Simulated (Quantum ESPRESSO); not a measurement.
# Band-structure run, with input and output: CuI (part 1 of 2)

CuI (P4/nmm, 4 atoms in the cell), computed with Kohn-Sham DFT of a periodic cell, r2SCAN, SG15 PBE 1.2, no spin polarisation (Quantum ESPRESSO 7.5).

The structure derives from a Materials Project entry.

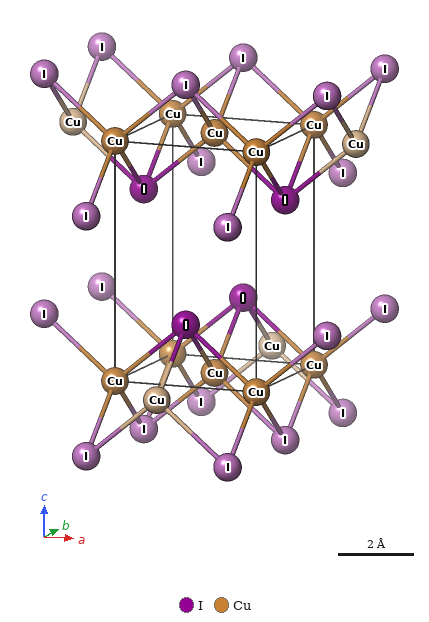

*The structure as given in the input (ball-and-stick view of the cell of the calculation, seen slightly off an axis; neighbours outside the cell are drawn fainter). An atom can appear more than once, as a periodic image.*

Input
```
&CONTROL
  calculation = 'scf'
  prefix = 'pwscf'
  outdir = './tmp'
  pseudo_dir = './pseudo'
  tprnfor = .true.
  tstress = .true.
  disk_io = 'low'
/
&SYSTEM
  ibrav = 0
  celldm(1) = 8
  nat = 4
  ntyp = 2
  ecutwfc = 88
  nbnd = 48
  input_dft = 'r2scan'
  occupations = 'smearing'
  smearing = 'fd'
  degauss = 0.00367493
  nosym = .true.
/
&ELECTRONS
  conv_thr = 1d-08
  electron_maxstep = 120
  mixing_beta = 0.5
/
ATOMIC_SPECIES
I    126.9045 I_ONCV_PBE-1.2.upf
Cu    63.5460 Cu_ONCV_PBE-1.2.upf
CELL_PARAMETERS alat
  0.9661688243860   0.0000000000000   0.0000000000000
  0.0000000000000   0.9661688243860   0.0000000000000
  0.0000000000000   0.0000000000000   1.5475576765722
ATOMIC_POSITIONS crystal
I      0.0000000000    0.5000000000    0.7430343600
I      0.5000000000    0.0000000000    0.2569656400
Cu     0.0000000000    0.0000000000    0.0000000000
Cu     0.5000000000    0.5000000000    0.0000000000
K_POINTS automatic
5 5 3 0 0 0
```

File bands.in
```
&CONTROL
  calculation = 'bands'
  prefix = 'pwscf'
  outdir = './tmp'
  pseudo_dir = './pseudo'
  disk_io = 'low'
  verbosity = 'high'
/
&SYSTEM
  ibrav = 0
  celldm(1) = 8
  nat = 4
  ntyp = 2
  ecutwfc = 88
  nbnd = 48
  input_dft = 'r2scan'
  occupations = 'smearing'
  smearing = 'fd'
  degauss = 0.00367493
  nosym = .true.
/
&ELECTRONS
  conv_thr = 1d-08
  electron_maxstep = 120
  mixing_beta = 0.5
  diago_full_acc = .true.
  startingwfc = 'random'
/
ATOMIC_SPECIES
I    126.9045 I_ONCV_PBE-1.2.upf
Cu    63.5460 Cu_ONCV_PBE-1.2.upf
CELL_PARAMETERS alat
  0.9661688243860   0.0000000000000   0.0000000000000
  0.0000000000000   0.9661688243860   0.0000000000000
  0.0000000000000   0.0000000000000   1.5475576765722
ATOMIC_POSITIONS crystal
I      0.0000000000    0.5000000000    0.7430343600
I      0.5000000000    0.0000000000    0.2569656400
Cu     0.0000000000    0.0000000000    0.0000000000
Cu     0.5000000000    0.5000000000    0.0000000000
K_POINTS crystal
60
 0.0000000000  0.0000000000  0.0000000000 1
 0.0000000000  0.0833333333  0.0000000000 1
 0.0000000000  0.1666666667  0.0000000000 1
 0.0000000000  0.2500000000  0.0000000000 1
 0.0000000000  0.3333333333  0.0000000000 1
 0.0000000000  0.4166666667  0.0000000000 1
 0.0000000000  0.5000000000  0.0000000000 1
 0.0833333333  0.5000000000  0.0000000000 1
 0.1666666667  0.5000000000  0.0000000000 1
 0.2500000000  0.5000000000  0.0000000000 1
 0.3333333333  0.5000000000  0.0000000000 1
 0.4166666667  0.5000000000  0.0000000000 1
 0.5000000000  0.5000000000  0.0000000000 1
 0.4444444444  0.4444444444  0.0000000000 1
 0.3888888889  0.3888888889  0.0000000000 1
 0.3333333333  0.3333333333  0.0000000000 1
 0.2777777778  0.2777777778  0.0000000000 1
 0.2222222222  0.2222222222  0.0000000000 1
 0.1666666667  0.1666666667  0.0000000000 1
 0.1111111111  0.1111111111  0.0000000000 1
 0.0555555556  0.0555555556  0.0000000000 1
 0.0000000000  0.0000000000  0.0000000000 1
 0.0000000000  0.0000000000  0.1250000000 1
 0.0000000000  0.0000000000  0.2500000000 1
 0.0000000000  0.0000000000  0.3750000000 1
 0.0000000000  0.0000000000  0.5000000000 1
 0.0000000000  0.0714285714  0.5000000000 1
 0.0000000000  0.1428571429  0.5000000000 1
 0.0000000000  0.2142857143  0.5000000000 1
 0.0000000000  0.2857142857  0.5000000000 1
 0.0000000000  0.3571428571  0.5000000000 1
 0.0000000000  0.4285714286  0.5000000000 1
 0.0000000000  0.5000000000  0.5000000000 1
 0.0714285714  0.5000000000  0.5000000000 1
 0.1428571429  0.5000000000  0.5000000000 1
 0.2142857143  0.5000000000  0.5000000000 1
 0.2857142857  0.5000000000  0.5000000000 1
 0.3571428571  0.5000000000  0.5000000000 1
 0.4285714286  0.5000000000  0.5000000000 1
 0.5000000000  0.5000000000  0.5000000000 1
 0.4500000000  0.4500000000  0.5000000000 1
 0.4000000000  0.4000000000  0.5000000000 1
 0.3500000000  0.3500000000  0.5000000000 1
 0.3000000000  0.3000000000  0.5000000000 1
 0.2500000000  0.2500000000  0.5000000000 1
 0.2000000000  0.2000000000  0.5000000000 1
 0.1500000000  0.1500000000  0.5000000000 1
 0.1000000000  0.1000000000  0.5000000000 1
 0.0500000000  0.0500000000  0.5000000000 1
 0.0000000000  0.0000000000  0.5000000000 1
 0.0000000000  0.5000000000  0.0000000000 1
 0.0000000000  0.5000000000  0.1250000000 1
 0.0000000000  0.5000000000  0.2500000000 1
 0.0000000000  0.5000000000  0.3750000000 1
 0.0000000000  0.5000000000  0.5000000000 1
 0.5000000000  0.5000000000  0.0000000000 1
 0.5000000000  0.5000000000  0.1250000000 1
 0.5000000000  0.5000000000  0.2500000000 1
 0.5000000000  0.5000000000  0.3750000000 1
 0.5000000000  0.5000000000  0.5000000000 1
```

Run on 4 threads of Arm Neoverse V2, 24 GiB of memory available, shared host.

Run as:
```bash
OMP_NUM_THREADS=1 mpirun -n 4 pw.x -nk 2 -in pw.in > pw.out
OMP_NUM_THREADS=1 mpirun -n 4 pw.x -nk 4 -in bands.in > bands.out
```

The program's output
```
This program is part of the open-source Quantum ESPRESSO suite
     for quantum simulation of materials; please cite
         "P. Giannozzi et al., J. Phys.:Condens. Matter 21 395502 (2009);
         "P. Giannozzi et al., J. Phys.:Condens. Matter 29 465901 (2017);
         "P. Giannozzi et al., J. Chem. Phys. 152 154105 (2020);
          URL
     in publications or presentations arising from this work. More details at

     IMPORTANT: XC functional enforced from input :
     Exchange-correlation= R2SCAN
                           (   0   0   0   0   0 497 498)
     Any further DFT definition will be discarded
     Please, verify this is what you really want

     K-points division:     npool     =       2
     Subspace diagonalization in iterative solution of the eigenvalue problem:
     a serial algorithm will be used

     --------------------
     sticks:   dense  smooth     PW     G-vecs:    dense   smooth      PW
     Min         834     834    232                41224    41224    5987
     Max         835     835    233                41229    41229    5988
     Sum        1669    1669    465                82453    82453   11975

     Using Slab Decomposition

     bravais-lattice index     =            0
     lattice parameter (alat)  =       8.0000  a.u.
     unit-cell volume          =     739.6442 (a.u.)^3
     number of atoms/cell      =            4
     number of atomic types    =            2
     number of electrons       =        72.00
     number of Kohn-Sham states=           48
     kinetic-energy cutoff     =      88.0000  Ry
     charge density cutoff     =     352.0000  Ry
     scf convergence threshold =      1.0E-08
     mixing beta               =       0.5000
     number of iterations used =            8  plain     mixing
     Exchange-correlation= R2SCAN
                           (   0   0   0   0   0 497 498)

     celldm(1)=   8.000000  celldm(2)=   0.000000  celldm(3)=   0.000000
     celldm(4)=   0.000000  celldm(5)=   0.000000  celldm(6)=   0.000000

     crystal axes: (cart. coord. in units of alat)
               a(1) = (   0.966169   0.000000   0.000000 )
               a(2) = (   0.000000   0.966169   0.000000 )
               a(3) = (   0.000000   0.000000   1.547558 )

     reciprocal axes: (cart. coord. in units 2 pi/alat)
               b(1) = (  1.035016  0.000000  0.000000 )
               b(2) = (  0.000000  1.035016  0.000000 )
               b(3) = (  0.000000  0.000000  0.646179 )

     PseudoPot. # 1 for I  read from file:
     I_ONCV_PBE-1.2.upf
     Pseudo is Norm-conserving, Zval = 17.0
     Generated using ONCVPSP code by D. R. Hamann
     Using radial grid of  602 points,  6 beta functions with:
                l(1) =   0
                l(2) =   0
                l(3) =   1
                l(4) =   1
                l(5) =   2
                l(6) =   2

     PseudoPot. # 2 for Cu read from file:
     Cu_ONCV_PBE-1.2.upf
     Pseudo is Norm-conserving, Zval = 19.0
     Generated using ONCVPSP code by D. R. Hamann
     Using radial grid of  602 points,  6 beta functions with:
                l(1) =   0
                l(2) =   0
                l(3) =   1
                l(4) =   1
                l(5) =   2
                l(6) =   2

     atomic species   valence    mass     pseudopotential
     I                17.00   126.90450     I ( 1.00)
     Cu               19.00    63.54600     Cu( 1.00)

     No symmetry found

   Cartesian axes

     site n.     atom                  positions (alat units)
         1        I      tau(   1) = (   0.0000000   0.4830844   1.1498885  )
         2        I      tau(   2) = (   0.4830844   0.0000000   0.3976691  )
         3        Cu     tau(   3) = (   0.0000000   0.0000000   0.0000000  )
         4        Cu     tau(   4) = (   0.4830844   0.4830844   0.0000000  )

     number of k points=    38  Fermi-Dirac smearing, width (Ry)=  0.0037
                       cart. coord. in units 2pi/alat
        k(    1) = (   0.0000000   0.0000000   0.0000000), wk =   0.0266667
        k(    2) = (   0.0000000   0.0000000   0.2153932), wk =   0.0533333
        k(    3) = (   0.0000000   0.2070032   0.0000000), wk =   0.0533333
        k(    4) = (   0.0000000   0.2070032   0.2153932), wk =   0.0533333
        k(    5) = (   0.0000000   0.2070032  -0.2153932), wk =   0.0533333
        k(    6) = (   0.0000000   0.4140063   0.0000000), wk =   0.0533333
        k(    7) = (   0.0000000   0.4140063   0.2153932), wk =   0.0533333
        k(    8) = (   0.0000000   0.4140063  -0.2153932), wk =   0.0533333
        k(    9) = (   0.2070032   0.0000000   0.0000000), wk =   0.0533333
        k(   10) = (   0.2070032   0.0000000   0.2153932), wk =   0.0533333
        k(   11) = (   0.2070032   0.0000000  -0.2153932), wk =   0.0533333
        k(   12) = (   0.2070032   0.2070032   0.0000000), wk =   0.0533333
        k(   13) = (   0.2070032   0.2070032   0.2153932), wk =   0.0533333
        k(   14) = (   0.2070032   0.2070032  -0.2153932), wk =   0.0533333
        k(   15) = (   0.2070032   0.4140063   0.0000000), wk =   0.0533333
        k(   16) = (   0.2070032   0.4140063   0.2153932), wk =   0.0533333
        k(   17) = (   0.2070032   0.4140063  -0.2153932), wk =   0.0533333
        k(   18) = (   0.2070032  -0.4140063   0.0000000), wk =   0.0533333
        k(   19) = (   0.2070032  -0.4140063   0.2153932), wk =   0.0533333
        k(   20) = (   0.2070032  -0.4140063  -0.2153932), wk =   0.0533333
        k(   21) = (   0.2070032  -0.2070032   0.0000000), wk =   0.0533333
        k(   22) = (   0.2070032  -0.2070032   0.2153932), wk =   0.0533333
        k(   23) = (   0.2070032  -0.2070032  -0.2153932), wk =   0.0533333
        k(   24) = (   0.4140063   0.0000000   0.0000000), wk =   0.0533333
        k(   25) = (   0.4140063   0.0000000   0.2153932), wk =   0.0533333
        k(   26) = (   0.4140063   0.0000000  -0.2153932), wk =   0.0533333
        k(   27) = (   0.4140063   0.2070032   0.0000000), wk =   0.0533333
        k(   28) = (   0.4140063   0.2070032   0.2153932), wk =   0.0533333
        k(   29) = (   0.4140063   0.2070032  -0.2153932), wk =   0.0533333
        k(   30) = (   0.4140063   0.4140063   0.0000000), wk =   0.0533333
        k(   31) = (   0.4140063   0.4140063   0.2153932), wk =   0.0533333
        k(   32) = (   0.4140063   0.4140063  -0.2153932), wk =   0.0533333
        k(   33) = (   0.4140063  -0.4140063   0.0000000), wk =   0.0533333
        k(   34) = (   0.4140063  -0.4140063   0.2153932), wk =   0.0533333
        k(   35) = (   0.4140063  -0.4140063  -0.2153932), wk =   0.0533333
        k(   36) = (   0.4140063  -0.2070032   0.0000000), wk =   0.0533333
        k(   37) = (   0.4140063  -0.2070032   0.2153932), wk =   0.0533333
        k(   38) = (   0.4140063  -0.2070032  -0.2153932), wk =   0.0533333

     Dense  grid:    82453 G-vectors     FFT dimensions: (  48,  48,  75)

     WARNING: libxc functional with ID  497 depends
      on external parameters: check the user_guide of
      QE if you need to modify them or to check their
      default values.

     WARNING: libxc functional with ID  498 depends
      on external parameters: check the user_guide of
      QE if you need to modify them or to check their
      default values.

     Initial potential from superposition of free atoms

     starting charge      71.8977, renormalised to      72.0000
     Starting wfcs are random

     Self-consistent Calculation

     iteration #  1     ecut=    88.00 Ry     beta= 0.50
     Davidson diagonalization with overlap
     ethr =  1.00E-02,  avg # of iterations = 12.1

     total energy              =   -1126.12559043 Ry
     estimated scf accuracy    <     453.94472643 Ry

     iteration #  2     ecut=    88.00 Ry     beta= 0.50
     Davidson diagonalization with overlap
     ethr =  1.00E-02,  avg # of iterations =  1.0

     total energy              =   -1126.24806225 Ry
     estimated scf accuracy    <     134.54025749 Ry

     iteration #  3     ecut=    88.00 Ry     beta= 0.50
     Davidson diagonalization with overlap
     ethr =  1.00E-02,  avg # of iterations =  1.4

     total energy              =   -1126.15223575 Ry
     estimated scf accuracy    <      22.42553096 Ry

     iteration #  4     ecut=    88.00 Ry     beta= 0.50
     Davidson diagonalization with overlap
     ethr =  1.00E-02,  avg # of iterations =  1.0

     total energy              =   -1126.48567589 Ry
     estimated scf accuracy    <       0.91536373 Ry

     iteration #  5     ecut=    88.00 Ry     beta= 0.50
     Davidson diagonalization with overlap
     ethr =  1.27E-03,  avg # of iterations =  1.0

     total energy              =   -1126.48730919 Ry
     estimated scf accuracy    <       0.15014108 Ry

     iteration #  6     ecut=    88.00 Ry     beta= 0.50
     Davidson diagonalization with overlap
     ethr =  2.09E-04,  avg # of iterations =  1.2

     total energy              =   -1126.49014371 Ry
     estimated scf accuracy    <       0.01549455 Ry

     iteration #  7     ecut=    88.00 Ry     beta= 0.50
     Davidson diagonalization with overlap
     ethr =  2.15E-05,  avg # of iterations =  4.7

     total energy              =   -1126.49038986 Ry
     estimated scf accuracy    <       0.00139654 Ry

     iteration #  8     ecut=    88.00 Ry     beta= 0.50
     Davidson diagonalization with overlap
     ethr =  1.94E-06,  avg # of iterations =  5.7

     total energy              =   -1126.49037647 Ry
     estimated scf accuracy    <       0.00175965 Ry

     iteration #  9     ecut=    88.00 Ry     beta= 0.50
     Davidson diagonalization with overlap
     ethr =  1.94E-06,  avg # of iterations =  1.0

     total energy              =   -1126.49039037 Ry
     estimated scf accuracy    <       0.00003807 Ry

     iteration # 10     ecut=    88.00 Ry     beta= 0.50
     Davidson diagonalization with overlap
     ethr =  5.29E-08,  avg # of iterations =  1.4

     total energy              =   -1126.49039138 Ry
     estimated scf accuracy    <       0.00001352 Ry

     iteration # 11     ecut=    88.00 Ry     beta= 0.50
     Davidson diagonalization with overlap
     ethr =  1.88E-08,  avg # of iterations =  1.0

     total energy              =   -1126.49039149 Ry
     estimated scf accuracy    <       0.00000350 Ry

     iteration # 12     ecut=    88.00 Ry     beta= 0.50
     Davidson diagonalization with overlap
     ethr =  4.86E-09,  avg # of iterations =  1.0

     total energy              =   -1126.49039150 Ry
     estimated scf accuracy    <       0.00000123 Ry

     iteration # 13     ecut=    88.00 Ry     beta= 0.50
     Davidson diagonalization with overlap
     ethr =  1.71E-09,  avg # of iterations =  1.0

     End of self-consistent calculation

          k = 0.0000 0.0000 0.0000 ( 10353 PWs)   bands (ev):

  -106.2371-106.2357 -62.5599 -62.5599 -62.5484 -62.5484 -62.5377 -62.5356
   -36.0114 -36.0114 -36.0088 -36.0088 -36.0082 -36.0082 -35.9670 -35.9667
   -35.9551 -35.9548  -5.7200  -5.0666   2.9946   4.9423   5.1246   5.1246
     5.4322   5.4322   6.1748   6.8509   7.0033   7.2999   7.4380   7.4380
     7.6187   8.0164   8.7363   8.7363  10.8030  12.5702  12.6075  14.5080
    14.5080  14.7306  17.9822  18.5948  18.8384  19.3789  20.3910  20.3911

          k = 0.0000 0.0000 0.2154 ( 10325 PWs)   bands (ev):

  -106.2371-106.2357 -62.5599 -62.5599 -62.5484 -62.5484 -62.5377 -62.5356
   -36.0114 -36.0114 -36.0087 -36.0087 -36.0083 -36.0083 -35.9670 -35.9667
   -35.9550 -35.9549  -5.6059  -5.2090   3.4018   4.5035   5.0357   5.0357
     5.5627   5.5627   6.1748   6.9156   7.0089   7.2999   7.4829   7.4829
     7.5990   7.6187   8.5505   8.5505  11.8905  12.7097  12.7917  14.2188
    14.9902  14.9902  15.9855  17.3014  19.0314  19.0314  20.0250  20.9398

          k = 0.0000 0.2070 0.0000 ( 10335 PWs)   bands (ev):

  -106.2370-106.2359 -62.5589 -62.5588 -62.5496 -62.5495 -62.5375 -62.5358
   -36.0113 -36.0112 -36.0089 -36.0087 -36.0084 -36.0083 -35.9666 -35.9663
   -35.9552 -35.9549  -5.5808  -5.0359   3.2445   4.6700   4.6950   5.0286
     5.1729   5.4293   6.2841   6.8424   6.9161   7.1332   7.2029   7.2734
     7.7739   8.0356   8.1170   8.6742  11.7111  12.7198  13.3070  14.8445
    15.0092  15.3919  17.2273  18.0932  18.5635  18.7481  19.4592  19.5316

          k = 0.0000 0.2070 0.2154 ( 10319 PWs)   bands (ev):

  -106.2370-106.2359 -62.5589 -62.5588 -62.5496 -62.5495 -62.5375 -62.5358
   -36.0113 -36.0112 -36.0088 -36.0086 -36.0085 -36.0084 -35.9666 -35.9664
   -35.9551 -35.9550  -5.4825  -5.1520   3.4621   4.2678   4.8006   5.1007
     5.1407   5.5266   6.2828   6.8665   6.9180   7.1599   7.2030   7.2811
     7.7515   7.8264   8.2724   8.5316  11.9934  12.7725  13.6931  15.0114
    15.0981  15.1204  15.9927  17.6454  17.7166  19.2096  19.3373  19.7846

          k = 0.0000 0.2070-0.2154 ( 10319 PWs)   bands (ev):

  -106.2370-106.2359 -62.5589 -62.5588 -62.5496 -62.5495 -62.5375 -62.5358
   -36.0113 -36.0112 -36.0088 -36.0086 -36.0085 -36.0084 -35.9666 -35.9664
   -35.9551 -35.9550  -5.4825  -5.1520   3.4621   4.2678   4.8006   5.1007
     5.1407   5.5266   6.2828   6.8665   6.9180   7.1599   7.2030   7.2811
     7.7515   7.8264   8.2724   8.5316  11.9934  12.7725  13.6931  15.0114
    15.0981  15.1204  15.9927  17.6454  17.7166  19.2096  19.3373  19.7845

          k = 0.0000 0.4140 0.0000 ( 10335 PWs)   bands (ev):

  -106.2367-106.2362 -62.5560 -62.5560 -62.5525 -62.5524 -62.5370 -62.5363
   -36.0110 -36.0110 -36.0089 -36.0087 -36.0086 -36.0084 -35.9659 -35.9658
   -35.9553 -35.9552  -5.2727  -5.0531   3.6346   3.7715   4.2534   4.8040
     5.2823   5.3848   6.5793   6.7782   6.8266   6.9525   6.9788   6.9827
     7.7526   7.7855   8.0971   8.4549  12.7468  12.8849  13.8725  15.0186
    15.6305  15.8893  16.3060  16.5386  18.5745  19.3376  19.3533  20.2157

          k = 0.0000 0.4140 0.2154 ( 10297 PWs)   bands (ev):

  -106.2367-106.2362 -62.5560 -62.5560 -62.5525 -62.5524 -62.5370 -62.5363
   -36.0111 -36.0110 -36.0088 -36.0087 -36.0086 -36.0084 -35.9659 -35.9658
   -35.9552 -35.9552  -5.2280  -5.0950   3.2984   3.4996   4.7592   5.0243
     5.2529   5.4150   6.5773   6.7808   6.8087   6.9523   6.9782   6.9832
     7.8755   8.0626   8.1477   8.4179  11.7458  12.2830  14.1494  14.9933
    15.3991  16.1080  16.6345  17.4875  18.5058  19.4814  19.6001  19.8614

          k = 0.0000 0.4140-0.2154 ( 10297 PWs)   bands (ev):
```

The r2SCAN band structure behind this (4 atoms in its input) took 8.5 min (wall time) on 4 MPI ranks of Arm Neoverse V2. The machine was shared, so the time is rough.
